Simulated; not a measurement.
# B_i (void) in MgF2 (P4_2/mnm), charge 0, part 2 of 2

How does the lattice of MgF2 (P4_2/mnm) respond to B_i (void) at charge 0, and which states lie at the filling edge? The model is a cell of 72 host atoms with 1 B put in.

Plane-wave PAW DFT, PBEsol; relaxation and single points of a defect supercell.

So far: The starting structure; Geometry, PBEsol.

**2. Geometry, PBEsol (continued)**

Level of this step: plane-wave PAW DFT, PBEsol; relaxation of all atoms of a defect supercell; PAW set soft_1.

Step by step:

```tsv
step	energy less that of the first step (eV)	largest force component (eV/Å)
1	0.0000	2.9460
2	-2.2080	1.5977
3	-3.2947	0.4537
4	-3.5128	0.6132
5	-3.6760	0.4594
6	-3.8531	0.4875
7	-3.9968	0.8647
8	-4.1607	0.4434
9	-4.2494	0.2699
10	-4.2797	0.1292
11	-4.2858	0.0472
12	-4.2862	0.0215
13	-4.2863	0.0127
```

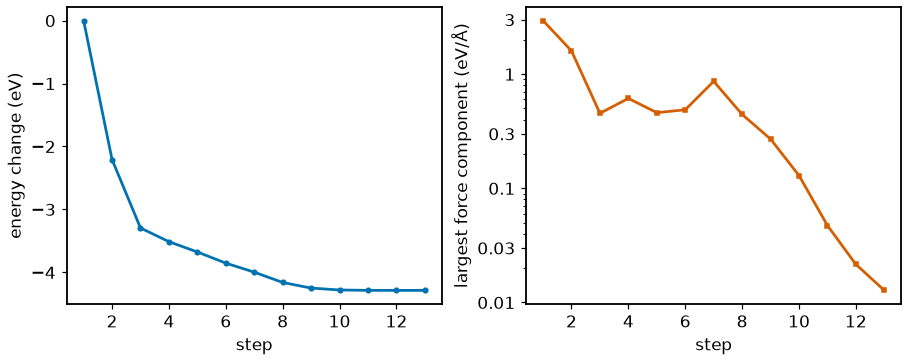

Energy and largest force along the relaxation.

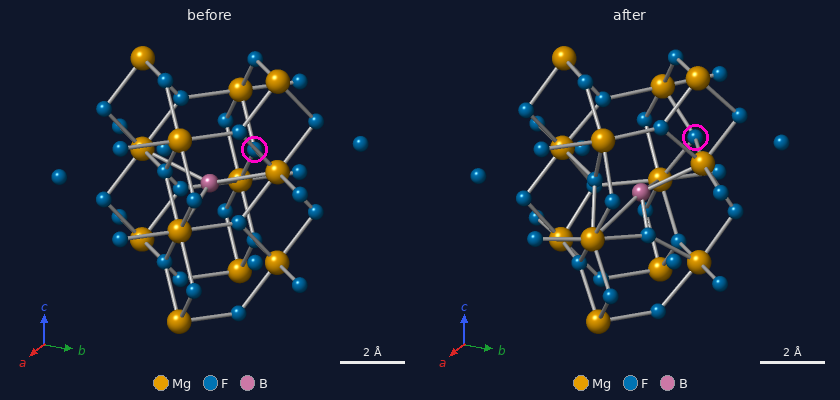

Before and after: the atoms that start within 5 Å of the centre. F45, which moves most, is ringed if it is among them. Bonds to atoms that aren't drawn are left out.

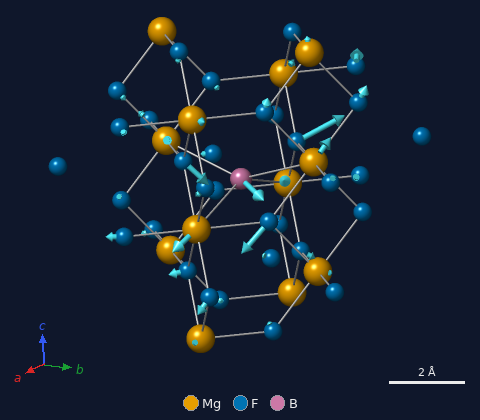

Displacements in the relaxation from the typed sites near the centre, exaggerated, the mean shift taken out; the longest in the cell stands for 0.76 Å. Bonds to atoms that aren't drawn are left out.

The atoms that moved most (Å, from the sites as typed, ahead of the random displacement, the mean shift of all atoms taken out):

```tsv
atom	dx	dy	dz	length
F45	-0.559	0.433	0.268	0.756
B73	0.267	0.498	-0.149	0.584
F6	0.290	-0.252	-0.380	0.540
F11	-0.157	0.259	-0.314	0.437
Mg1	0.391	-0.077	-0.166	0.432
F40	-0.216	-0.326	-0.053	0.395
Mg26	-0.229	0.065	0.200	0.311
F48	-0.238	-0.123	0.124	0.295
```

The largest force component ends at 0.0127 eV/Å, within the tolerance of 0.02 eV/Å. The energy fell by 4.29 eV, counted from the randomly displaced start.

Neighbours of B73 at the end:

```tsv
atom	distance (Å)
F6	1.516
F11	1.628
Mg26	2.248
Mg37	2.497
Mg1	2.629
F45	2.667
F40	2.716
F12	2.852
F39	2.866
Mg20	2.868
```

**3. Single point**

Defect states can disperse in a cell of this size, so the energy is taken again at a 2×2×2 shifted mesh, on the relaxed structure. This run also reports how far each state near the gap is spread, and the spin density at the nuclei.

The sampling is now a 2×2×2 shifted mesh.

File q0_M1.point/input.yaml:

```yaml
crystal:
  checkpoint: "../q0_M1.relax.run"
  host: checkpoint
basis:
  ecutwfc: 420
  xc_grid: 2
hamiltonian:
  xc: pbesol
  pseudopotentials: { kind: paw, paw: { folder: soft_1 }, xc_functional: pbe }
kpoints:
  mp_grid: { grid: [2, 2, 2], shift: [0.5, 0.5, 0.5] }
magnetization:
  spin_polarized: true
  initial_magnetization: 1
  spin_locking: { lock_magnetization: hard }
scf:
  occupations: { method: fermi_dirac, width: 0.01 }
  max_iter: 100
output:
  forces: true
  eigenvalues: true
  charged_corrections:
    epsilon: [2.03, 2.03, 2.06]
    static_epsilon: [5.73, 5.73, 4.84]
    defect_position: [0.0, 0.25, 0.25]
  eigenstates: { localisation: true }
  populations: true
  efg: {}
checkpoint:
  read: "../q0_M1.relax.run"
  write: "../q0_M1.point.run"
  compress: false
  write_wavefunctions: false
  write_every: 100000
```

On the command line:

```bash
$ dft run input.yaml --threads 4 --pin off --max-ram 15073MiB --backend cpu --events-out ev --progress --plain --runs-dir out
```

Numbers of over 12 decimals in the logs are rounded to 6 here.

Output:

```text
[...]
crystal.checkpoint: the structure is that of <dir>, a `relax` run, at its step 13: its result, under pbesol at a charge of 0 e; 73 atoms read, 0 with a starting moment; crystal.structure_sha256 for this input is
[...]
Crystal: 73 atoms, lattice volume = 791.292 Å³
Basis set: ecut = 420 eV, 15483 PW (Γ), exchange–correlation on 128×128×128 points (8 copies of the dense FFT grid, shifted against one another)
Bands: 363, of which v1, the nominal top of the filled ones, is band 290 counted from 1 (289 counted from 0)
Symmetry: 1 space group operations
[...]
k-points: 4 of 8 (time reversal used)
[...]
Stability of the state it starts from, as read at its close in the collinear treatment: not read negative (Ritz values of 1 − χ₀K, real part plus size of imaginary part, from 1.0 to 1.5, by its mixing steps under no symmetry); [...]
Starting moments: Σ|m| = 1 μB on 73 of 73 sites; this step starts from the density that it was given
[...]
iter 1 solved again at ethr=4.93e-8 eV; its pass at ethr=3.10e-3 eV (dr2=2.85e-4 eV) is discarded
[...]
SCF iter   5: F=-84575.851169 eV  HF=-84575.851169 eV  |F-HF|=1.14e-9  |Δ(HF+E_count)|=   2.65e-8  Δρ=4.95e-7 (↑4.95e-7 ↓3.99e-7)  dr2=3.85e-9  dr2_m=2.74e-10  M=1.000 μB ∫|m|=1.064 μB  ethr=1.73e-11  ⟨swp⟩=3.1  Hψ=7042  notcnv=0
SCF 1 converged in 5 iterations: F = -84575.851169 eV  dr2 = 3.85e-9
[...]
SCF converged after 5 iterations
Magnetization: 1.0000 μB (290.0000 up, 289.0000 down)
Absolute magnetization: 1.0633 μB (∫|ρ↑−ρ↓|, with the PAW one-centre terms)
[...]
Per-site moments (μB) at R_I (Å): [(-0.000180425, 0.765050), (0.000271812, 0.816314), (-8.87449269365951e-5, 0.785787), [... 70 left out ...]
Free energy (F): -84575.851169 eV
[...]
Internal energy: -84575.851169 eV  (E = F + TS)
E sigma→0 (E₀):  -84575.851169 eV
Fermi energy:    8.723511 (↑ 8.918263, ↓ 7.693481) eV
[...]
--- Forces (eV/Å), atoms counted from 1 ---
  atom   1  Mg    -0.00809535     0.00041678     0.00033731
  atom   2  Mg     0.00133436     0.00220808     0.00202216
  [... 3 atoms left out ...]
  atom   6  F      0.00570444     0.00848548    -0.00832008
  [... 1 atom left out ...]
  atom   8  Mg    -0.00110653    -0.00178493    -0.00065047
  [... 2 atoms left out ...]
  atom  11  F      0.00263925     0.01124838     0.01377005
  [... 14 atoms left out ...]
  atom  26  Mg     0.00304538    -0.01034854    -0.00691969
  [... 10 atoms left out ...]
  atom  37  Mg     0.00975102     0.00285299     0.00149348
  [... 2 atoms left out ...]
  atom  40  F     -0.00081809    -0.00498239    -0.00145100
  [... 4 atoms left out ...]
  atom  45  F     -0.00489942     0.00103089     0.00330055
  atom  46  F      0.00151004    -0.00139822     0.00061395
  [... 26 atoms left out ...]
  atom  73  B     -0.01215507     0.00044503     0.00486823
  max |Σ_I F_I| component: 8.58e-6 eV/Å
--- PAW observables at the nuclei: V_zz in 10²¹ V/m², potentials from the cell's mean, atoms counted from 1 ---
  atom   1  Mg V_zz =    +1.310335   η = 0.8833   by run symmetry: allowed
            electrostatic potential = -1099.900684 V   contact ρ = 7791.011783 e/Å³   contact ρ_s (e/Å³): all electrons -0.014588, valence -0.014451
  [... 8 lines on atoms farther from the defect left out ...]
  atom   6  F  V_zz =   -10.286015   η = 0.9617   by run symmetry: allowed
[...]
atom   8  Mg V_zz =    -1.182317   η = 0.7729   by run symmetry: allowed
[...]
atom  11  F  V_zz =    +9.056313   η = 0.4138   by run symmetry: allowed
[...]
atom  26  Mg V_zz =    -1.906265   η = 0.2301   by run symmetry: allowed
[...]
atom  37  Mg V_zz =    -0.701385   η = 0.4245   by run symmetry: allowed
[...]
atom  40  F  V_zz =    -5.013831   η = 0.0808   by run symmetry: allowed
[...]
atom  45  F  V_zz =    -4.784772   η = 0.3717   by run symmetry: allowed
[...]
atom  46  F  V_zz =    -4.974227   η = 0.3376   by run symmetry: allowed
[...]
atom  73  B  V_zz =    -2.663989   η = 0.9809   by run symmetry: allowed
[...]
--- Band table (eV; the first three rows and the last of 8) ---
[...]
[... further k-points left out ...]
--- Löwdin populations: 73 sites ---
  site symbol       q [e]    m [muB]
     0     Mg      8.3541    -0.0014
     1     Mg      8.3482     0.0018
  [... 3 atoms left out ...]
     5      F      7.4282     0.0372
  [... 1 atom left out ...]
     7     Mg      8.3507    -0.0003
  [... 2 atoms left out ...]
    10      F      7.4851     0.0181
  [... 14 atoms left out ...]
    25     Mg      8.4138     0.0217
  [... 10 atoms left out ...]
    36     Mg      8.3989     0.0127
  [... 2 atoms left out ...]
    39      F      7.7567     0.0204
  [... 4 atoms left out ...]
    44      F      7.7642     0.0021
    45      F      7.7712     0.0000
  [... 26 atoms left out ...]
    72      B      3.5108     0.8314
  spilling = 0.004362 (of n_electrons = 579.000000)
```

Elapsed: 3 min, on 4 threads of Arm Neoverse V1, shared host; peak memory 5.4 GiB; 11 min of CPU time.

The column dr2 measures how far the density is from self-consistency, as an energy; F and HF (Harris–Foulkes) agree once it is small.

Under PBEsol at a 2×2×2 shifted mesh the largest force component on this structure is 0.01 eV/Å.

From eigenstates.tsv, first k-point; energies on the run's zero. The participation number counts the atoms that a state is spread over, of 73; bands count from 0.

```tsv
spin	band	energy (eV)	occupation	participation	largest share on	share
down	283	2.082	1.00	16.5	F47	0.16
down	284	2.137	1.00	7.9	F45	0.29
down	285	2.153	1.00	19.3	F41	0.17
down	286	2.275	1.00	9.4	F45	0.22
down	287	2.323	1.00	14.8	F48	0.15
down	288	5.944	1.00	3.2	B73	0.53
down	289	9.430	0.00	5.0	B73	0.42
down	290	10.031	0.00	37.4	B73	0.12
down	291	10.605	0.00	26.4	B73	0.13
down	292	10.970	0.00	57.3	F6	0.03
down	293	11.336	0.00	52.6	F33	0.04
up	284	2.133	1.00	8.1	F45	0.29
up	285	2.150	1.00	19.4	F41	0.17
up	286	2.269	1.00	9.1	F45	0.23
up	287	2.317	1.00	15.9	F48	0.14
up	288	5.365	1.00	3.4	B73	0.52
up	289	8.001	1.00	2.9	B73	0.57
up	290	9.930	0.00	60.1	B73	0.04
up	291	10.488	0.00	20.3	B73	0.17
up	292	10.904	0.00	50.4	B73	0.06
up	293	11.315	0.00	53.0	F33	0.04
up	294	11.616	0.00	34.1	B73	0.12
```

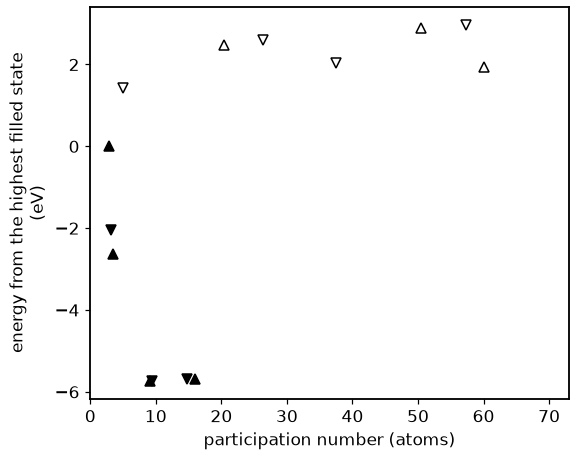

States next to the filling edge at the first k-point: energy against spread. Filled marks are occupied, open marks empty; triangles up and down are the spins.

Under PBEsol at the first k-point of a 2×2×2 shifted mesh, the highest filled state is spin up, spread over 3 of 73 atoms, and the lowest empty one, 1.43 eV above it, is spin down, spread over 5 of 73 atoms.

Valence electrons by atom (Löwdin), nearest atoms first, with the excess over far atoms of the same element, which can also hold differences between inequivalent host sites (the log counts sites from 0):

```tsv
atom	distance from the centre (Å)	electrons	excess
B73	0.58	3.511	-
F11	1.48	7.485	-0.291
F6	2.02	7.428	-0.348
F40	2.23	7.757	-0.019
Mg37	2.24	8.399	0.054
Mg8	2.49	8.351	0.006
Mg26	2.58	8.414	0.069
F45	2.60	7.764	-0.012
```

The largest moments in the atoms' spheres: B73 0.20, F6 0.04, F40 0.03, F11 0.02, Mg26 0.02, F12 0.02 μB.

Isotropic hyperfine couplings from the contact spin densities (Fermi contact term with core polarisation, no dipolar part), the largest:

```tsv
atom	isotope	distance from the centre (Å)	contact spin density (e/Å³)	A (MHz)
F40	19F	2.23	0.558	348.0
F12	19F	3.00	0.414	258.2
F39	19F	2.97	0.186	116.0
F6	19F	2.02	0.112	69.9
F45	19F	2.60	-0.109	-68.2
B73	11B	0.58	0.290	61.6
F29	19F	4.02	0.0841	52.5
Mg26	25Mg	2.58	1.24	-50.5
F11	19F	1.48	0.0676	42.1
F5	19F	2.98	0.0384	23.9
```

From the caveats of place-levels on the PBEsol run of this state at a 2×2×2 shifted mesh, each cut to its opening words:

- charge 0 (1 μB): its displacements don't fall off away from the defect: farther atoms stand 0.056 Å off the host's places
- charge 0 (1 μB): flagged: stability check not made

**4. Outcome**

```yaml
charge: 0
total_moment: 1.00 μB, locked in the input
energy_gained_in_the_first_finished_relaxation_of_this_state_as_set_up: 4.29 eV, from the start as set up
largest_displacement_from_the_places_given_at_the_start: 0.76 Å
neighbours_of_b73: F 1.52, F 1.63, Mg 2.25, Mg 2.50, Mg 2.63, F 2.67, F 2.72 Å
highest_filled_state_at_the_first_k_point: spin up, spread over 3 of 73 atoms
lowest_empty_state_at_the_first_k_point: 1.43 eV above it, spin down, spread over 5 of 73 atoms
largest_contact_hyperfine_coupling: 348 MHz (19F, F40)
```

What this shows: At charge 0 the cell relaxes by 4.29 eV from its start (a figure that depends in part on that start) in its first finished relaxation; after the last one (PBEsol) atoms stand up to 0.76 Å from the places given at the start; at the first k-point the highest filled state is spread over 3 of 73 atoms and the lowest empty one lies 1.43 eV above it. place-levels (PBEsol) holds charge 0 at 1 μB, and puts (+1/0) at 5.56 eV and (0/−1) at 5.75 eV above the valence top, with a gap of 6.89 eV. The energy fell by 4.286 eV from the randomly displaced start; against the sites as typed, F45 ends farthest off, by 0.76 Å, once the mean shift is taken out. What this leaves open: PBEsol makes the gap too small and tends to spread out bound carriers.

[Logs are printed without paths, hosts, clocks, repeated set-up lines and the standing remarks that a program may print on its own settings, such as how far it seeks lower states.]

[Hosts, paths, dates, database ids (printed as entryN), source tags and the programs' standing remarks are cut or masked in the printed files.]

[A defect's name tells the site on which it was built; relaxed atoms can leave that site.]

[For some hosts the program warned that the k-mesh of the response run may be too coarse for force constants and the static dielectric constant; such warnings are not shown here.]
